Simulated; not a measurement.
# The antisite P_B in BP (F-43m) at charge −2

Wanted: the geometry of P_B at charge −2 in BP (F-43m), and the states that it brings. We take a cell of 54 host atoms with 1 B taken out and 1 P put in.

Main program and level: unnamed code; plane-wave PAW DFT, r2SCAN and PBEsol; relaxation and single points of a defect supercell at fixed charge in a uniform background.

## 1. The starting structure

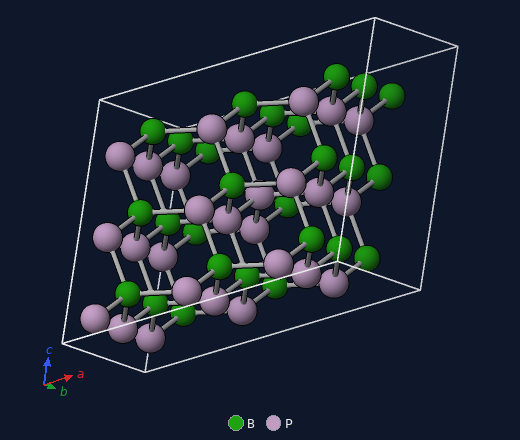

The starting structure, seen slightly off an axis (boron green, phosphorus pink).

The cell holds 54 atoms: 26 B and 28 P. Cell: a = 9.623 Å, b = 9.623 Å, c = 9.623 Å, α = 60.0°, β = 60.0°, γ = 60.0°. It derives from BP (space group F-43m). Nearest the centre at fractional (0.667, 0.333, 0.667): P47 at 0.00 Å, P22 at 1.96 Å, P40 at 1.96 Å, P24 at 1.96 Å, P28 at 1.96 Å, B41 at 3.21 Å, B35 at 3.21 Å, B29 at 3.21 Å. The cell carries charge −2.

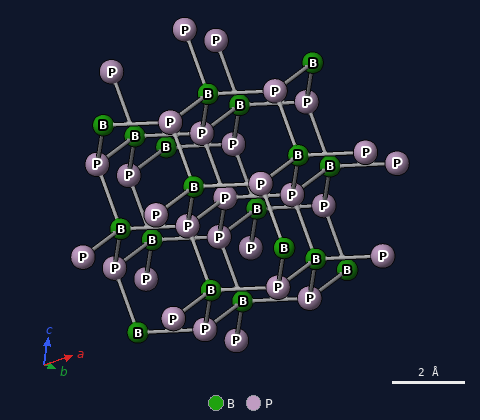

The atoms within 5 Å of the centre.

As a file:

```xyz
54
Lattice="0.0000 6.8046 6.8046 6.8046 0.0000 6.8046 6.8046 6.8046 0.0000" Properties=species:S:1:pos:R:3 pbc="T T T"
B     0.0000    0.0000    0.0000
P     3.4023    3.4023    3.4023
B     2.2682    2.2682    0.0000
P     5.6705    5.6705    3.4023
B     4.5364    4.5364    0.0000
P     7.9386    7.9386    3.4023
B     2.2682    0.0000    2.2682
P     5.6705    3.4023    5.6705
B     4.5364    2.2682    2.2682
P     7.9386    5.6705    5.6705
B     6.8046    4.5364    2.2682
P    10.2068    7.9386    5.6705
B     4.5364    0.0000    4.5364
P     7.9386    3.4023    7.9386
B     6.8046    2.2682    4.5364
P    10.2068    5.6705    7.9386
B     9.0727    4.5364    4.5364
P    12.4750    7.9386    7.9386
B     0.0000    2.2682    2.2682
P     3.4023    5.6705    5.6705
B     2.2682    4.5364    2.2682
P     5.6705    7.9386    5.6705
B     4.5364    6.8046    2.2682
P     7.9386   10.2068    5.6705
B     2.2682    2.2682    4.5364
P     5.6705    5.6705    7.9386
B     4.5364    4.5364    4.5364
P     7.9386    7.9386    7.9386
B     6.8046    6.8046    4.5364
P    10.2068   10.2068    7.9386
B     4.5364    2.2682    6.8046
P     7.9386    5.6705   10.2068
B     6.8046    4.5364    6.8046
P    10.2068    7.9386   10.2068
B     9.0727    6.8046    6.8046
P    12.4750   10.2068   10.2068
B     0.0000    4.5364    4.5364
P     3.4023    7.9386    7.9386
B     2.2682    6.8046    4.5364
P     5.6705   10.2068    7.9386
B     4.5364    9.0727    4.5364
P     7.9386   12.4750    7.9386
B     2.2682    4.5364    6.8046
P     5.6705    7.9386   10.2068
B     4.5364    6.8046    6.8046
P     7.9386   10.2068   10.2068
P     6.8046    9.0727    6.8046
P    10.2068   12.4750   10.2068
B     4.5364    4.5364    9.0727
P     7.9386    7.9386   12.4750
B     6.8046    6.8046    9.0727
P    10.2068   10.2068   12.4750
B     9.0727    9.0727    9.0727
P    12.4750   12.4750   12.4750
```

The host's dielectric constants go in as inputs: 9.31 for the electrons alone, 9.42 with the ions, computed on the host (DFPT, PBEsol, on the r2SCAN cell), and a cell off the functional's own equilibrium shifts the ionic part.

The cell's shortest repeat is 9.6 Å.

Spin is on, and the cell's moment is fixed at 2 μB.

## 2. Relaxing the atoms, r2SCAN

Random displacements of about 0.05 Å break the site symmetry at the start, so that the relaxation can reach a distorted minimum if there is one. Forces are taken on a 2×2×2 shifted mesh. The cell holds 2 electrons more than the neutral one, with a uniform background that keeps it neutral on the whole. The moment is locked at 2 μB to get this spin state; other moments, where tried, are runs of their own.

Contents of qm2_M2.relax/input.yaml:

```yaml
crystal:
  lattice:
    - [0.0, 2.26818541, 2.26818541]
    - [2.26818541, 0.0, 2.26818541]
    - [2.26818541, 2.26818541, 0.0]
  atoms:
    - { symbol: B, position: [0.0, 0.0, 0.0] }
    - { symbol: P, position: [0.75, 0.75, 0.75] }
  supercell: [3, 3, 3]
  defects: [{ substitution: { at: 46, symbol: P } }]
total_charge: -2
basis:
  ecutwfc: 500
  xc_grid: 2
hamiltonian:
  xc: r2scan
  pseudopotentials: { kind: paw, paw: { folder: soft_1 } }
kpoints:
  mp_grid: { grid: [2, 2, 2], shift: [0.5, 0.5, 0.5] }
magnetization:
  spin_polarized: true
  initial_magnetization: 2
  spin_locking: { lock_magnetization: hard }
scf:
  occupations: { method: fixed }
  max_iter: 100
output:
  forces: true
  charged_corrections: { epsilon: 9.31, static_epsilon: 9.42 }
relax:
  f_tol: 0.02
  max_steps: 80
  random_displacement: { amplitude: 0.05, seed: 5105 }
checkpoint:
  write: "../qm2_M2.relax.run"
  compress: false
  write_wavefunctions: true
  write_every: 100000
```

Launch:

```bash
$ dft run input.yaml --threads 4 --pin off --max-ram 7536MiB --backend cpu --events-out ev --progress --plain --runs-dir out
```

Numbers of over 12 decimals in the logs are rounded to 6 here.

Log:

```text
[... repeated set-up lines and file paths are left out, and long positions are rounded to six places ...]
Warning: This run holds its total moment fixed (magnetization.spin_locking.lock_magnetization: hard) and mixes its density by anderson or broyden (scf.mixing.algorithm, typed or taken by auto). [...]
Engine: dft, aarch64-unknown-linux-gnu
Pseudopotentials: kind: paw
Pseudopotential: B, paw, valence charge 3, recommended cutoff 500 eV (meta_gga), soft_1/B.paw
Pseudopotential: P, paw, valence charge 5, recommended cutoff 500 eV (meta_gga), soft_1/P.paw
Functional definition: r2SCAN
  parameter k0 = 0.174
  parameter k1 = 0.065
  parameter a1 = 4.9479
  exchange = r2scan_x(k0 = k0, k1 = k1, a1 = a1)
  correlation = r2scan_c
Crystal: 54 atoms, lattice volume = 630.129 Å³
Basis set: ecut = 500 eV, 16049 PW (Γ), exchange–correlation on 144×144×144 points (8 copies of the dense FFT grid, shifted against one another)
Bands: 165, of which v1, the nominal top of the filled ones, is band 110 counted from 1 (109 counted from 0)
Symmetry: 1 space group operations
k-points: 4 of 8 (time reversal used)
Non-local potential: B, projectors of the file, l = 0: 2, l = 1: 2, l = 2: 1
Non-local potential: P, projectors of the file, l = 0: 2, l = 1: 2, l = 2: 1
PAW form: soft (Blöchl's): semilocal exchange-correlation on the pseudo side does not see the compensation charge
PAW frozen core: B, regenerated for the run's functional (the file was generated under x = pbe(κ = 0.804, μ = 0.219515), c = pbe(β = 0.066725))
PAW frozen core: P, regenerated for the run's functional (the file was generated under x = pbe(κ = 0.804, μ = 0.219515), c = pbe(β = 0.066725))
PAW one-centre angular grid: B, 302 points (default); XC on 223 of its mesh's 2233 points in the sphere
PAW one-centre angular grid: P, 302 points (default); XC on 160 Gauss nodes
Initial density: superposition of atomic densities (chi_scale 0.1, normalization cell)
Starting moments: Σ|m| = 2 μB on 54 of 54 sites
Initial wavefunctions: pseudopotential atomic-orbital guess
Functional: x = r2scan, c = r2scan; τ floored in thin density (d = 2e-4 eV/Å³)
SCF iter   1: F=—  HF=-25332.377064 eV  |F-HF|=—  |Δ(HF+E_count)|=         —  Δρ=4.23e-2 (↑4.13e-2 ↓4.23e-2)  dr2=4.77e1  dr2_τ=1.43e0  dr2_m=1.99e-2  M=2.000 μB ∫|m|=2.000 μB  β_m=1.20  ethr=3.10e-3  ⟨swp⟩=6.8  Hψ=4808  notcnv=0  defer=406
preconditioner: auto → Resta (q_TF=auto, 2.289 Å⁻¹)  ε∞=4.5  [insulator: Δε(μ)=0.004 eV  Ē_g=11.654 eV  n_scr=136 (ndim 8)  ℏωp=21.9 eV  f_vac=0.000  ε∞_Penn≈4.5]
spin=Collinear: Resta preconditioning applied to the charge; magnetization (m = ρ↑ − ρ↓) channel mixes plain (no charge-response kernel on spin).
SCF iter   2: F=—  HF=-25326.469425 eV  |F-HF|=—  |Δ(HF+E_count)|=    5.91e0  Δρ=2.89e-2 (↑2.89e-2 ↓2.89e-2)  dr2=2.09e1  dr2_τ=4.91e-2  dr2_m=2.07e-3  M=2.000 μB ∫|m|=2.007 μB  β_m=1.20  ethr=3.10e-3  ⟨swp⟩=2.5  Hψ=2081  notcnv=0  defer=405  κ⁻¹=1.0e0(r=1)
SCF iter   3: F=—  HF=-25323.372600 eV  |F-HF|=—  |Δ(HF+E_count)|=    3.10e0  Δρ=1.10e-2 (↑1.09e-2 ↓1.10e-2)  dr2=2.75e0  dr2_τ=1.11e-2  dr2_m=4.56e-4  M=2.000 μB ∫|m|=2.041 μB  β_m=1.20  ethr=3.10e-3  ⟨swp⟩=2.8  Hψ=1870  notcnv=0  defer=405  κ⁻¹=6.9e-2(r=2)
SCF iter   4: F=—  HF=-25323.221358 eV  |F-HF|=—  |Δ(HF+E_count)|=   1.51e-1  Δρ=5.00e-3 (↑4.97e-3 ↓5.00e-3)  dr2=6.48e-1  dr2_τ=2.02e-3  dr2_m=2.26e-4  M=2.000 μB ∫|m|=2.038 μB  β_m=1.20  ethr=1.25e-3  ⟨swp⟩=3.0  Hψ=2158  notcnv=0  defer=420  κ⁻¹=1.0e-2(r=3)
SCF iter   5: F=—  HF=-25323.194510 eV  |F-HF|=—  |Δ(HF+E_count)|=   2.68e-2  Δρ=1.29e-3 (↑1.26e-3 ↓1.29e-3)  dr2=5.64e-2  dr2_τ=2.10e-4  dr2_m=7.76e-5  M=2.000 μB ∫|m|=2.025 μB  β_m=1.20  ethr=2.94e-4  ⟨swp⟩=4.1  Hψ=1873  notcnv=0  defer=424  κ⁻¹=5.5e-4(r=4)
SCF iter   6: F=—  HF=-25323.199697 eV  |F-HF|=—  |Δ(HF+E_count)|=   5.19e-3  Δρ=5.85e-4 (↑5.85e-4 ↓5.63e-4)  dr2=5.20e-3  dr2_τ=8.89e-5  dr2_m=4.70e-5  M=2.000 μB ∫|m|=2.030 μB  β_m=1.20  ethr=2.56e-5  ⟨swp⟩=4.5  Hψ=1887  notcnv=0  defer=424  κ⁻¹=6.6e-5(r=5)
SCF iter   7: F=—  HF=-25323.200946 eV  |F-HF|=—  |Δ(HF+E_count)|=   1.25e-3  Δρ=4.02e-4 (↑4.00e-4 ↓4.02e-4)  dr2=1.96e-3  dr2_τ=6.40e-5  dr2_m=2.43e-6  M=2.000 μB ∫|m|=2.029 μB  β_m=1.20  ethr=2.37e-6  ⟨swp⟩=2.2  Hψ=2261  notcnv=0  defer=424  κ⁻¹=2.5e-5(r=6)
SCF iter   8: F=—  HF=-25323.202105 eV  |F-HF|=—  |Δ(HF+E_count)|=   1.16e-3  Δρ=1.17e-4 (↑1.13e-4 ↓1.17e-4)  dr2=1.83e-4  dr2_τ=3.40e-6  dr2_m=6.00e-6  M=2.000 μB ∫|m|=2.029 μB  β_m=1.20  ethr=8.91e-7  ⟨swp⟩=2.0  Hψ=1838  notcnv=0  defer=424  κ⁻¹=3.4e-6(r=7)
SCF iter   9: F=—  HF=-25323.202250 eV  |F-HF|=—  |Δ(HF+E_count)|=   1.45e-4  Δρ=2.93e-5 (↑2.90e-5 ↓2.93e-5)  dr2=1.87e-5  dr2_τ=2.41e-7  dr2_m=5.15e-7  M=2.000 μB ∫|m|=2.029 μB  β_m=1.20  ethr=8.31e-8  ⟨swp⟩=3.0  Hψ=1836  notcnv=0  defer=424  κ⁻¹=9.8e-7(r=8)
SCF iter  10: F=—  HF=-25323.202252 eV  |F-HF|=—  |Δ(HF+E_count)|=   2.38e-6  Δρ=1.30e-5 (↑1.30e-5 ↓1.29e-5)  dr2=4.57e-6  dr2_τ=1.21e-7  dr2_m=9.86e-8  M=2.000 μB ∫|m|=2.029 μB  β_m=1.20  ethr=4.55e-9  ⟨swp⟩=5.4  Hψ=4034  notcnv=0  κ⁻¹=2.1e-7(r=8)
SCF iter  11: F=—  HF=-25323.202250 eV  |F-HF|=—  |Δ(HF+E_count)|=   2.21e-6  Δρ=5.41e-6 (↑5.32e-6 ↓5.41e-6)  dr2=4.83e-7  dr2_τ=3.53e-8  dr2_m=2.79e-8  M=2.000 μB ∫|m|=2.029 μB  β_m=1.20  ethr=2.08e-9  ⟨swp⟩=4.9  Hψ=3680  notcnv=0  κ⁻¹=5.5e-7(r=8)
SCF iter  12: F=-25323.202249 eV  HF=-25323.202249 eV  |F-HF|=1.16e-7  |Δ(HF+E_count)|=   4.18e-7  Δρ=2.75e-6 (↑2.70e-6 ↓2.75e-6)  dr2=9.78e-8  dr2_τ=1.09e-8  dr2_m=4.42e-9  M=2.000 μB ∫|m|=2.029 μB  ethr=2.20e-10  ⟨swp⟩=3.5  Hψ=2763  notcnv=0
SCF 1 converged in 12 iterations: F = -25323.202249 eV  dr2 = 9.78e-8
  greatest PAW one-centre occupation: 0.786 electrons in one spin orbital (limit 2), on the P atom at site 46 (counted from 0), in its partial waves of l = 0
relax step   1: F+E_penalty+E_count = -25323.20224920 eV  Δ(F+E_penalty+E_count) = +0.000e0 eV  max|allowed force component| = 3.669e0 eV/Å  Δτ_max = 0.0000 Å  (12 SCF iters, dr2 threshold 1.00e-5 eV, accepted)
[... the SCF cycles and remarks between the steps are left out from here to the last step ...]
relax step   2: F+E_penalty+E_count = -25325.91701379 eV  Δ(F+E_penalty+E_count) = -2.715e0 eV  max|allowed force component| = 1.258e0 eV/Å  Δτ_max = 0.1617 Å  (8 SCF iters, dr2 threshold 1.00e-4 eV, accepted)
relax step   3: F+E_penalty+E_count = -25326.46033463 eV  Δ(F+E_penalty+E_count) = -5.433e-1 eV  max|allowed force component| = 2.398e-1 eV/Å  Δτ_max = 0.0832 Å  (7 SCF iters, dr2 threshold 9.89e-5 eV, accepted)
[...]
SCF iter   4: F=—  HF=-25326.470044 eV  |F-HF|=—  |Δ(HF+E_count)|=   2.67e-5  Δρ=4.67e-5 (↑4.27e-5 ↓4.67e-5)  dr2=3.83e-5  dr2_τ=1.09e-7  dr2_m=1.38e-6  M=2.000 μB ∫|m|=2.016 μB  β_m=1.20  ethr=1.48e-7  ⟨swp⟩=2.2  Hψ=1797  notcnv=0  defer=422  κ⁻¹=1.6e-2(r=3)
SCF iter   5: F=—  HF=-25326.469864 eV  |F-HF|=—  |Δ(HF+E_count)|=   1.80e-4  Δρ=1.71e-5 (↑1.53e-5 ↓1.71e-5)  dr2=5.29e-6  dr2_τ=1.77e-8  dr2_m=7.91e-8  M=2.000 μB ∫|m|=2.016 μB  β_m=1.20  ethr=1.74e-8  ⟨swp⟩=2.5  Hψ=1830  notcnv=0  defer=418  κ⁻¹=2.4e-3(r=4)
SCF iter   6: F=—  HF=-25326.469865 eV  |F-HF|=—  |Δ(HF+E_count)|=   1.34e-6  Δρ=7.69e-6 (↑6.71e-6 ↓7.69e-6)  dr2=9.19e-7  dr2_τ=4.92e-9  dr2_m=2.50e-8  M=2.000 μB ∫|m|=2.016 μB  β_m=1.20  ethr=2.40e-9  ⟨swp⟩=2.6  Hψ=1828  notcnv=0  defer=418  κ⁻¹=6.3e-4(r=5)
SCF iter   7: F=—  HF=-25326.469866 eV  |F-HF|=—  |Δ(HF+E_count)|=   2.69e-7  Δρ=3.90e-6 (↑3.90e-6 ↓3.77e-6)  dr2=2.90e-7  dr2_τ=1.28e-9  dr2_m=3.73e-9  M=2.000 μB ∫|m|=2.016 μB  β_m=1.20  ethr=4.18e-10  ⟨swp⟩=2.4  Hψ=1825  notcnv=0  defer=418  κ⁻¹=1.4e-4(r=6)
SCF iter   8: F=—  HF=-25326.469866 eV  |F-HF|=—  |Δ(HF+E_count)|=   1.24e-7  Δρ=1.35e-6 (↑1.30e-6 ↓1.35e-6)  dr2=3.33e-8  dr2_τ=2.61e-10  dr2_m=1.19e-9  M=2.000 μB ∫|m|=2.016 μB  β_m=1.20  ethr=4.55e-11  ⟨swp⟩=5.4  Hψ=3797  notcnv=0  κ⁻¹=2.3e-5(r=7)
SCF iter   9: F=-25326.469866 eV  HF=-25326.469866 eV  |F-HF|=2.31e-9  |Δ(HF+E_count)|=   8.11e-9  Δρ=7.71e-7 (↑7.71e-7 ↓7.22e-7)  dr2=1.23e-8  dr2_τ=5.89e-11  dr2_m=1.32e-10  M=2.000 μB ∫|m|=2.016 μB  ethr=1.51e-11  ⟨swp⟩=3.6  Hψ=3123  notcnv=0
SCF 6 converged in 9 iterations: F = -25326.469866 eV  dr2 = 1.23e-8
relax step   6: F+E_penalty+E_count = -25326.46986572 eV  Δ(F+E_penalty+E_count) = -4.701e-3 eV  max|allowed force component| = 1.987e-2 eV/Å  Δτ_max = 0.0196 Å  (9 SCF iters, accepted)
NSCF: frozen V_eff on 4 k-points
the band table was solved once a step of the walk had ended and its energy, with any forces and stress, was formed, with the checks that follow a solve (8088 applications of the Hamiltonian). They found nothing against the state; [...]
iter 1 solved again at ethr=5.59e-12 eV; its pass at ethr=3.10e-3 eV (dr2=1.23e-8 eV) is discarded
SCF iter   1: F=—  HF=-25326.469866 eV  |F-HF|=—  |Δ(HF+E_count)|=         —  Δρ=7.71e-7 (↑7.71e-7 ↓7.22e-7)  dr2=1.23e-8  dr2_τ=5.89e-11  dr2_m=1.33e-10  M=2.000 μB ∫|m|=2.016 μB  β_m=1.20  ethr=5.59e-12  ⟨swp⟩=1.0  Hψ=3672  notcnv=0
SCF iter   2: F=-25326.469866 eV  HF=-25326.469866 eV  |F-HF|=2.11e-9  |Δ(HF+E_count)|=   1.76e-9  Δρ=5.61e-7 (↑5.60e-7 ↓5.61e-7)  dr2=7.01e-9  dr2_τ=3.11e-11  dr2_m=1.37e-11  M=2.000 μB ∫|m|=2.016 μB  ethr=5.59e-12  ⟨swp⟩=3.0  Hψ=2248  notcnv=0
SCF 7 converged in 2 iterations: F = -25326.469866 eV  dr2 = 7.01e-9
NSCF: frozen V_eff on 4 k-points
the band table was solved once a step of the walk had ended and its energy, with any forces and stress, was formed, with the checks that follow a solve (4907 applications of the Hamiltonian). They found nothing against the state; [...]
SCF converged after 2 iterations
Stability not checked: this state was not tested for a lower state beside it, because the mixer in use, unlike msr1, does not test its closes by its own steps (another_mixer; see scf.mixing.algorithm and scf.lower_state_search)
Magnetization: 2.0000 μB (111.0000 up, 109.0000 down)
Absolute magnetization: 2.0168 μB (∫|ρ↑−ρ↓|, with the PAW one-centre terms)
Spin contamination: 0.0061 ħ² per cell (⟨S²⟩ above its minimum at these occupations)
Per-site moments (μB) at R_I (Å): [(0.00578479, 0.809237), (0.00813878, 0.804006), (0.00478376, 0.809123), [... 51 left out ...]
Free energy (F): -25326.469866 eV
Harris-Foulkes:  -25326.469866 eV  (|F-HF|=2.11e-9)
Internal energy: -25326.469866 eV  (E = F + TS)
E sigma→0 (E₀):  -25326.469866 eV
Fermi energy:    11.343224 (↑ 11.636447, ↓ 10.848323) eV
--- Per-component energies (eV) ---
  E_band       = 560.590140
  E_kinetic    = 3333.353960
  E_local      = -1627.053101  (includes V_loc(G=0)·N_el)
  E_nonlocal   = 1079.707879
  E_hartree    = 464.175552
  E_xc         = -2805.147780
  E_vxc        = -3008.116807  (∫ρ·V_xc dr)
  E_paw        = -17920.045809  (= ΣΔE_a)
  E_vpaw       = -282.768868  (= ΣTr[D̂ρ^β])
  E_aug_tail   = 0.000007  (compensation charges beyond the density's cutoff)
  E_vtau       = 137.115923  (kinetic-family band-sum trace: ∫τ·v_τ [+ j·A + Jᵃ·Aᵃ] dr)
  E_ewald      = -7848.437493
  E_core_change = -3.023081  (= ΣΔE_core)
  E_smearing   = -0.000000  (= −TS)
  E_closure    = 0.000000  (closes the sum)
  E_deformation_potential = -32.834041  (in the stress; not in F)
  Σ components = -25326.469866   (vs F -25326.469866, Δ=0.00e0)
--- Forces (eV/Å), atoms counted from 1 ---
  atom   1  B     -0.00194302    -0.00294915    -0.00091215
  atom   2  P     -0.00174871     0.00043000    -0.00308251
  [... 19 atoms left out ...]
  atom  22  P     -0.00102835    -0.00566486    -0.01369197
  [... 1 atom left out ...]
  atom  24  P     -0.00168433    -0.00099652     0.00107004
  atom  25  B     -0.00022085    -0.00596757    -0.00193850
  [... 2 atoms left out ...]
  atom  28  P      0.00706487    -0.00804715     0.00863969
  atom  29  B      0.00176964    -0.00222563    -0.00069851
  [... 5 atoms left out ...]
  atom  35  B      0.00047535    -0.00167234    -0.00543587
  [... 4 atoms left out ...]
  atom  40  P     -0.01191016     0.01858592     0.01983606
  atom  41  B     -0.00193977     0.00416068    -0.00086790
  [... 3 atoms left out ...]
  atom  45  B     -0.00425849    -0.00358578     0.00133433
  [... 1 atom left out ...]
  atom  47  P      0.01645735     0.00499633    -0.00721361
  [... 7 atoms left out ...]
  max |Σ_I F_I| component: 2.30e-3 eV/Å
--- Charged-cell corrections in eV (Makov–Payne, q = -2.000 e, ε = 9.420) ---
  F (periodic)     = -25326.469866  (uncorrected; the corrections below are reported, never added to it)
  E_corr1          = +1.029977  (monopole, q²α_M/2εL)
  F Makov-Payne    = -25325.439889  (F + E_corr1; no measured alignment; for a localised charge, not one spread in a band: unchecked)
  no potential alignment in this run, which stands beside a crystal: run the host's input off dft write-host-input, and read the two finished runs by dft place-levels (neither reads a slab, a wire or a sheet, whose cell leaves a vacuum)
--- Band table (eV; the first three rows and the last of 8) ---
  k-point 0 ↑: bands = ["-7.0803", "-6.0616", "-5.5340", "-5.2844", [... 157 left out ...] "15.7139", "16.6539", "16.7413", "16.7424"]
  k-point 1 ↑: bands = ["-6.8045", "-6.3305", "-5.9809", "-5.6175", [... 157 left out ...] "15.7960", "15.8439", "15.8915", "15.9599"]
  [... further k-points left out ...]
--- Relaxed structure (6 steps of the walk, 5 accepted, 0 SCFs on fresh bases) ---
  F+E_penalty+E_count = -25326.46986572 eV   max|allowed force component| = 1.987e-2 eV/Å
  atoms:
    - { symbol: B, position: [0.000525, 0.000137, 0.000365] }
    - { symbol: P, position: [0.250549, 0.249962, 0.250351] }
    [... 19 atoms left out ...]
    - { symbol: P, position: [0.574880, 0.241410, 0.574589] }
    [... 1 atom left out ...]
    - { symbol: P, position: [0.573954, 0.240575, 0.943766] }
    - { symbol: B, position: [0.330978, 0.333687, 0.002297] }
    [... 2 atoms left out ...]
    - { symbol: P, position: [0.573999, 0.610237, 0.573920] }
    - { symbol: B, position: [0.330630, 0.334252, 0.667538] }
    [... 5 atoms left out ...]
    - { symbol: B, position: [0.330970, 0.668989, 0.666954] }
    [... 4 atoms left out ...]
    - { symbol: P, position: [0.943485, 0.240594, 0.573946] }
    - { symbol: B, position: [0.667679, -0.002788, 0.667543] }
    [... 3 atoms left out ...]
    - { symbol: B, position: [0.667712, 0.334294, 0.330468] }
    [... 1 atom left out ...]
    - { symbol: P, position: [0.668139, 0.334569, 0.667733] }
    [... 7 atoms left out ...]
```

The job ended after 12 min (4 threads of Arm Neoverse N1, shared host; peak memory 3.6 GiB; 46 min of CPU time).

[end of part 1 of 2]

[Logs are printed without paths, hosts, clocks, repeated set-up lines and the standing remarks that a program may print on its own settings, such as how far it seeks lower states.]

[Hosts, paths, dates, database ids (printed as entryN), source tags and the programs' standing remarks are cut or masked in the printed files.]

[A defect's name tells the site on which it was built; relaxed atoms can leave that site.]

[For some hosts the program warned that the k-mesh of the response run may be too coarse for force constants and the static dielectric constant; such warnings are not shown here.]
